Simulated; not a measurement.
# CuCl: electron bands

Nantokite (CuCl) in the cubic space group F4̄3m, with a = 5.406 Å. The bands below were calculated with the PBE functional (a plane-wave cutoff of 420 eV and 12 × 12 × 12 k-points). Dots are the computed points. Zero is the top of the valence band.

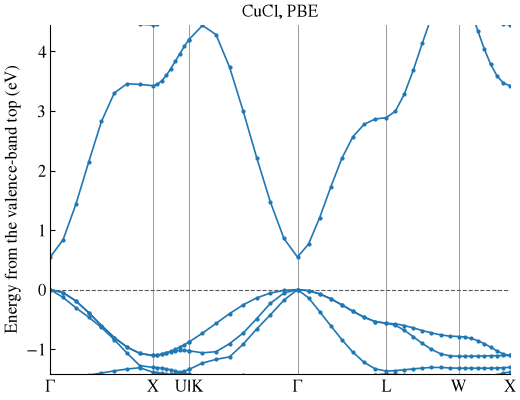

Both band edges lie at Γ on this path. The smallest gap on the path, 0.55 eV, is a vertical one to within 0.01 eV. PBE as a rule gives too small a gap, so the measured one is probably larger.

Measured cost of the runs behind these results (PBE, CuCl, 2 atoms, k-mesh 12×12×12, cutoff 420 eV), all on 4 threads of Arm Neoverse V2, shared host:

| run | dense mesh | wall time |
| --- | --- | --- |
| SCF | – | 1.4 s |
| SCF, dense-mesh levels and bands, from a saved state | 18×18×18 | 4.2 s |
